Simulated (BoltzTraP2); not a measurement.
# InP: the thermopower peaks and the band gap

InP (space group F4̄3m, No. 216), with a = 5.861 Å. Bands from the unnamed code with PBE and spin–orbit coupling, interpolated and summed by BoltzTraP2 with a constant relaxation time.

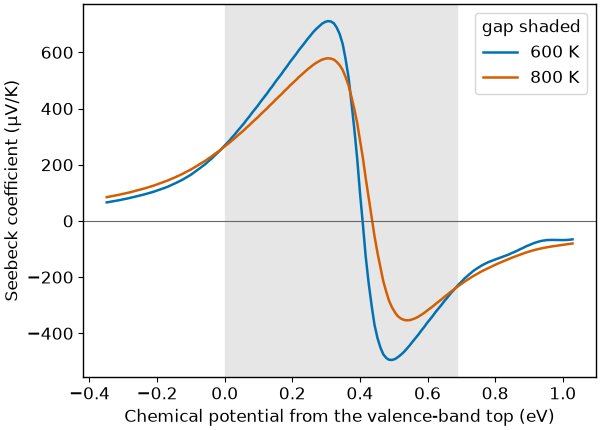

At 600 K S reaches 711 µV/K on the hole side of the gap and −495 µV/K on the electron side. It passes through zero at 0.41 eV, where the parts of holes and electrons cancel. The rule of Goldsmid and Sharp, E_g ≈ 2e|S|T at the largest |S|, gives 0.85 eV; the gap of these bands is 0.69 eV. The rule is rough where one side conducts better than the other, as here. PBE tends to make gaps too small, and the peaks with them.

Values given without a source come from calculations.

Wall times in the study that this comes from, which may hold more runs than are used here (PBE, spin-orbit, InP, 2 atoms), all on 2 threads of Intel Xeon 6975P-C (Granite Rapids), shared host:

| program | run | k-mesh | cutoff | dense mesh | wall time |
| --- | --- | --- | --- | --- | --- |
| unnamed code | SCF | 10×10×10 | 420 eV | – | 7 s |
| unnamed code | SCF, dense-mesh levels and bands, from a saved state | 10×10×10 | 420 eV | 18×18×18 | 25 s |
| BoltzTraP2 | BoltzTraP2 interpolation and integration | – | – | 18×18×18 | 8.8 s |
